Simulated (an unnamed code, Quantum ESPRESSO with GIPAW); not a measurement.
# CaSO4·2H2O: NMR parameters from first principles, part 2 of 2

The task is to compute the NMR parameters of CaSO4·2H2O site by site.

Solid-state NMR of this phase has given these values. 43Ca quadrupolar coupling 1.28 MHz, 43Ca asymmetry η_Q 0.6, 43Ca isotropic shift -19.1 ppm and 43Ca span 43 ppm, in “Calcium-43 chemical shift and electric field gradient tensor interplay: a sensitive probe of structure, polymorphism, and hydration” (2014; doi:10.1039/c4cp01180e). Shifts are on the scales named with the reference lines below. Signs of C_Q are not measured.

Quantum ESPRESSO with GIPAW; PBEsol.

So far. Step 3 (Magnetic response): In this run the largest span is that of O(2) (site symmetry 1), with principal values 12.1, 27.2 and 129.2 ppm. On O(2) the most shielded direction lies 5° off its short bond to S: a field along the bond can't mix the bonding orbital with those across it, so the paramagnetic term is smallest there.

## Step 4: Quadrupolar couplings

Level of this step: DFT, PBEsol, plane-wave PAW, default files, scalar-relativistic, field gradients (unnamed code).

43Ca, 2H, 17O and 33S have a quadrupole moment, which couples to the field gradient and broadens the lines. The gradient is a property of the ground-state density and needs no response; it is taken from a second code that counts the whole PAW charge. C_Q = eQV_zz/h, with Q = -0.0408 barn for 43Ca, 0.00285783 barn for 2H, -0.02558 barn for 17O, -0.0694 barn for 33S.

This step: DFT, PBEsol, plane-wave PAW, default files (PAW set soft_2), scalar-relativistic, field gradients (unnamed code), on the same atoms.

The input, input.yaml:

```yaml
crystal:
  lattice:
    - [3.143445, -7.60655, 0.0]
    - [3.143445, 7.60655, 0.0]
    - [-2.3179982381, 0.0, 5.1853906105]
  atoms:
    - { symbol: Ca, position: [0.1683640792, 0.8316359208, 0.75] }
    - { symbol: Ca, position: [0.8316359208, 0.1683640792, 0.25] }
    - { symbol: S, position: [0.6707681258, 0.3292318742, 0.75] }
    - { symbol: S, position: [0.3292318742, 0.6707681258, 0.25] }
    - { symbol: O, position: [0.2763811729, 0.1392460236, 0.0799173391] }
    - { symbol: O, position: [0.8607539764, 0.7236188271, 0.4200826609] }
    - { symbol: O, position: [0.7236188271, 0.8607539764, 0.9200826609] }
    - { symbol: O, position: [0.1392460236, 0.2763811729, 0.5799173391] }
    - { symbol: O, position: [0.639001926, 0.1863217111, 0.9082459755] }
    - { symbol: O, position: [0.8136782889, 0.360998074, 0.5917540245] }
    - { symbol: O, position: [0.360998074, 0.8136782889, 0.0917540245] }
    - { symbol: O, position: [0.1863217111, 0.639001926, 0.4082459755] }
    - { symbol: O, position: [0.4132322826, 0.1833294825, 0.5822800929] }
    - { symbol: O, position: [0.8166705175, 0.5867677174, 0.9177199071] }
    - { symbol: O, position: [0.5867677174, 0.8166705175, 0.4177199071] }
    - { symbol: O, position: [0.1833294825, 0.4132322826, 0.0822800929] }
    - { symbol: H, position: [0.2473490728, 0.2371542227, 0.0875893825] }
    - { symbol: H, position: [0.7628457773, 0.7526509272, 0.4124106175] }
    - { symbol: H, position: [0.7526509272, 0.7628457773, 0.9124106175] }
    - { symbol: H, position: [0.2371542227, 0.2473490728, 0.5875893825] }
    - { symbol: H, position: [0.3424657442, 0.165779138, 0.2607276217] }
    - { symbol: H, position: [0.834220862, 0.6575342558, 0.2392723783] }
    - { symbol: H, position: [0.6575342558, 0.834220862, 0.7392723783] }
    - { symbol: H, position: [0.165779138, 0.3424657442, 0.7607276217] }
kpoints:
  mp_grid: { grid: [3, 3, 4] }
scf:
  occupations: { method: fixed }
hamiltonian:
  xc: pbesol
  pseudopotentials: { kind: paw, frozen_core: stored }
output:
  forces: false
  stress: false
  efg:
    quadrupole_moments_barn: { Ca: -0.0408, S: -0.0694, O: -0.02558, H: 0.00285783 }
```

On the command line:

```
> dft run input.yaml --threads 4 --pin off --max-ram 16384MiB --backend cpu --events-out ev --progress --plain --runs-dir out
```

The program printed:

```text
[... set-up, SCF cycles and energies left out ...]
--- PAW observables at the nuclei: V_zz in 10²¹ V/m², potentials from the cell's mean, atoms counted from 1 ---
  atom   1  Ca V_zz =    -1.476697   η = 0.9112   by run symmetry: allowed   C_q = +1.4568 MHz
  atom   2  Ca V_zz =    -1.476697   η = 0.9112   by run symmetry: allowed   C_q = +1.4568 MHz
  atom   3  S  V_zz =    +0.292424   η = 0.7527   by run symmetry: allowed   C_q = -0.4907 MHz
  atom   4  S  V_zz =    +0.292424   η = 0.7527   by run symmetry: allowed   C_q = -0.4907 MHz
  atom   5  O  V_zz =   -14.602608   η = 0.7261   by run symmetry: allowed   C_q = +9.0320 MHz
  atom   6  O  V_zz =   -14.602608   η = 0.7261   by run symmetry: allowed   C_q = +9.0320 MHz
  atom   7  O  V_zz =   -14.602608   η = 0.7261   by run symmetry: allowed   C_q = +9.0320 MHz
  atom   8  O  V_zz =   -14.602608   η = 0.7261   by run symmetry: allowed   C_q = +9.0320 MHz
  atom   9  O  V_zz =   +13.584928   η = 0.0962   by run symmetry: allowed   C_q = -8.4026 MHz
  atom  10  O  V_zz =   +13.584928   η = 0.0962   by run symmetry: allowed   C_q = -8.4026 MHz
  atom  11  O  V_zz =   +13.584928   η = 0.0962   by run symmetry: allowed   C_q = -8.4026 MHz
  atom  12  O  V_zz =   +13.584928   η = 0.0962   by run symmetry: allowed   C_q = -8.4026 MHz
  atom  13  O  V_zz =   +13.534978   η = 0.0621   by run symmetry: allowed   C_q = -8.3717 MHz
  atom  14  O  V_zz =   +13.534978   η = 0.0621   by run symmetry: allowed   C_q = -8.3717 MHz
  atom  15  O  V_zz =   +13.534978   η = 0.0621   by run symmetry: allowed   C_q = -8.3717 MHz
  atom  16  O  V_zz =   +13.534978   η = 0.0621   by run symmetry: allowed   C_q = -8.3717 MHz
  atom  17  H  V_zz =    +3.516878   η = 0.1366   by run symmetry: allowed   C_q = +0.2430 MHz
  atom  18  H  V_zz =    +3.516878   η = 0.1366   by run symmetry: allowed   C_q = +0.2430 MHz
  atom  19  H  V_zz =    +3.516878   η = 0.1366   by run symmetry: allowed   C_q = +0.2430 MHz
  atom  20  H  V_zz =    +3.516878   η = 0.1366   by run symmetry: allowed   C_q = +0.2430 MHz
  atom  21  H  V_zz =    +3.269689   η = 0.1457   by run symmetry: allowed   C_q = +0.2259 MHz
  atom  22  H  V_zz =    +3.269689   η = 0.1457   by run symmetry: allowed   C_q = +0.2259 MHz
  atom  23  H  V_zz =    +3.269689   η = 0.1457   by run symmetry: allowed   C_q = +0.2259 MHz
  atom  24  H  V_zz =    +3.269689   η = 0.1457   by run symmetry: allowed   C_q = +0.2259 MHz
[the lines on potentials at the nuclei are left out]
```

Run time: 6.1 s. Hardware: 4 threads of Arm Neoverse V1, shared host; peak memory 0.81 GiB.

Among nuclei of half-integer spin the second-order effect is largest for 17O on O(1) (spin 5/2, C_Q 9.03 MHz): at 9.4 T it moves the centre of gravity of the MAS line by -195 ppm from δ_iso, and by a quarter of that at twice the field, by δ_Q = −(3/40)(C_Q/ν0)²(1 + η²/3)[I(I+1) − 3/4]/[I²(2I−1)²] × 10⁶ ppm with ν0 = 54.3 MHz.

## Step 5: Sites, surroundings and shifts

Spectra are read against a reference compound, and shifts rise as shieldings fall. A slope other than one corrects for the functional's tendency to overstate or understate differences of shielding. For ¹H and ⁷Li, with little paramagnetic shielding, slope and scatter come mostly from geometry, vibration and the shape term.

Shifts follow from reference lines fitted to measured solids with this functional and these files. 1H: δ = (29.71 − σ) / 1.204, zero at TMS, fitted to 11 measured values, from Ca(BH4)2, Ca(OH)2, CsH2PO4, LiBH4, LiH, MgH2, NaH, NaOH and NH4H2PO4, with a scatter of 0.61 ppm r.m.s., with σ taken with the shape term of a sphere (7.7 ppm here); 43Ca: δ = (1115 − σ) / 1.210, zero at aqueous Ca2+, fitted to 4 measured values, from CaCl2, CaCrO4, Ca(OH)2 and CaO, with a scatter of 6.7 ppm r.m.s. (this compound left out), with σ taken with the shape term of a sphere (7.7 ppm here). Kinds of site that fitted badly were split off after the misses were seen, so the scatter is that of the points kept.

Covalently bonded atoms count as neighbours within 1.18 times the sum of their radii. Otherwise a cation's neighbours lie within 1.2 times its shortest bond (1.3 for large cations, each anion's radius taken off where they differ), and an anion's are the cations that count it.

```
site  atom no.  atoms in cell                       surroundings     bonds (Å)  δ_iso (ppm)  C_Q (MHz)   η_Q
  Ca         1              2                               CaO8  2.35 to 2.56          -22       1.46  0.91
   S         3              2                                SO4  1.49 to 1.50            -      -0.49  0.75
O(1)         5              4                water; 3 neighbours  0.99 to 2.35            -       9.03  0.73
O(2)         9              4    non-bridging on S; 3 neighbours  1.49 to 2.53            -      -8.40  0.10
O(3)        13              4                  non-bridging on S  1.50 to 2.56            -      -8.37  0.06
H(1)        17              4  bound to O, H bond to O at 1.86 Å         0.987         3.94      0.243  0.14
H(2)        21              4  bound to O, H bond to O at 1.78 Å         0.993         4.96      0.226  0.15
```

By surroundings the O shieldings are non-bridging on S: 56.2 to 60.5; water: 245.6 ppm. The 2 H sites spread over 1.22 ppm in shielding, from H(2) (least shielded) to H(1).

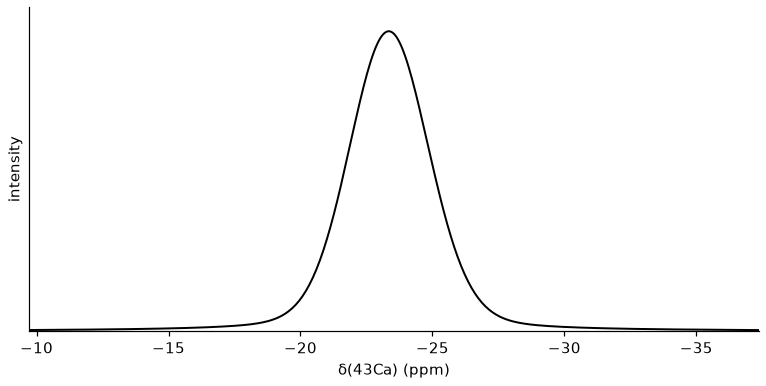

Simulated spectrum: 43Ca fast MAS, 23.5 T (67.4 MHz), central transition to second order, lines broadened by 3 ppm; rigid lattice, with dipolar and J couplings and satellite transitions left out. Most prominent maxima (ppm: height): -23.4: 1.00.

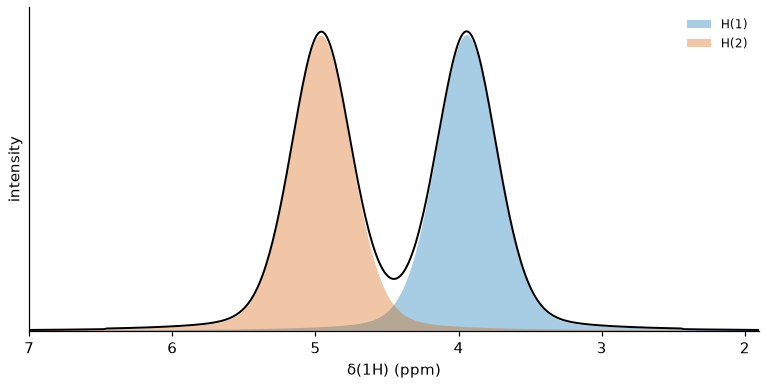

Simulated spectrum: 1H MAS at 30 kHz, 14.1 T (600.3 MHz), lines broadened by 0.5 ppm; rigid lattice, with dipolar and J couplings left out. Lines over 1.5 % of the strongest (ppm: area): 4.96: 1.00, 3.94: 1.00.

At this broadening the 2 isotropic lines are resolved; in a real sample the residual dipolar coupling among these abundant spins may hide that.

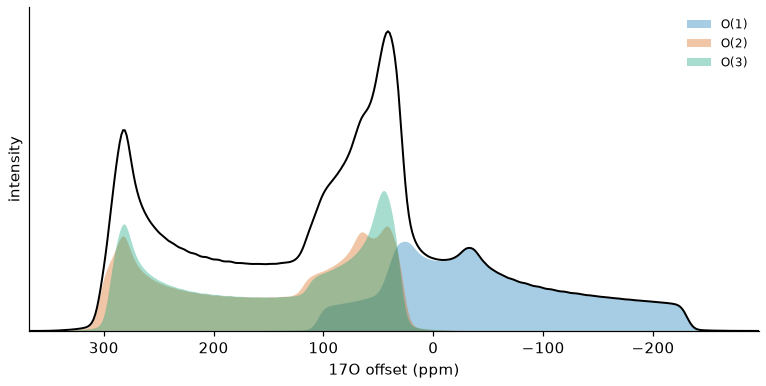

Simulated spectrum: 17O static powder, 18.8 T (108.6 MHz), central transition to second order, lines broadened by 11 ppm; the axis counts ppm from the isotropic position of O(1), as −Δσ; rigid lattice, with dipolar and J couplings and satellite transitions left out. Most prominent maxima (ppm: height): 282: 0.67, 41: 1.00.

## Step 6: Calculated and measured

```
                       quantity  site  measured  calculated  difference
43Ca quadrupolar coupling (MHz)    Ca      1.28        1.46       +0.18
          43Ca asymmetry η_Q ()    Ca       0.6        0.91       +0.31
     43Ca isotropic shift (ppm)    Ca     -19.1       -21.8        -2.7
                43Ca span (ppm)    Ca        43        48.9        +5.9
```

## Step 7: Outcome

```
43Ca shift                       : -22 ppm
43Ca size of C_Q                 : 1.46 MHz
1H shift                         : 4.96, 3.94 ppm
2H size of C_Q                   : 0.226, 0.243 MHz
17O shielding without shape term : 56.2, 60.5, 245.6 ppm
17O size of C_Q                  : 8.40, 8.37, 9.03 MHz
33S shielding without shape term : 104.3 ppm
33S size of C_Q                  : 0.49 MHz
```

43Ca has one site (CaO8), with isotropic shift -22 ppm and C_Q 1.46 MHz. 1H has 2 sites, in the ratio 1:1: H(2) (bound to O, H bond to O at 1.78 Å) at a shift of 4.96 and H(1) (bound to O, H bond to O at 1.86 Å) at a shift of 3.94 ppm. Verdict on the shifts: 43Ca good, missed by 2.8 ppm at most, within the scatter of its line. The couplings are off by up to 13.9 %. The cause was not traced; the calculation is for static atoms, and field gradients are sensitive to small errors of the structure. No sound run at another cutoff or mesh is at hand, so convergence rests on the f-sum rule and on experience with these files. Semilocal functionals place the empty 3d states of Ca too low, which is known to deshield neighbouring O too much. Hydrogen's values are less sure: spans of ¹H carry errors of some ppm on PAW files, the bulk susceptibility matters on its narrow scale, and it is treated as a fixed classical nucleus at 0 K. In PBE checks against another PAW code, field gradients made this way came out (cores as stored) 4 to 9 % larger on O (three silicas and corundum) and 6 % smaller on Al (corundum alone). Groups such as H2O often reorient fast at room temperature, which averages anisotropies and couplings that this rigid-lattice calculation keeps whole. This build of gipaw.x prints that it is not audited and that its numbers are no references by themselves. It also reports spline_ps as false although the input sets it; why was not traced. The field gradients use PAW files made for PBE.

[Banner, clock, file and message-heading lines were taken out of the pw.x and gipaw.x logs.]

[Logs are printed without paths, hosts, clocks, repeated set-up lines and the standing remarks that a program may print on its own settings, such as how far it seeks lower states.]

[Hosts, paths, dates, database ids (printed as entryN), source tags and the programs' standing remarks are cut or masked in the printed files.]

[Where no reference line passes its bar on scatter, no shift is given, so a measured shift of this compound may stand uncompared.]

[This study's Quantum ESPRESSO runs used a patched development version (8.0dev).]
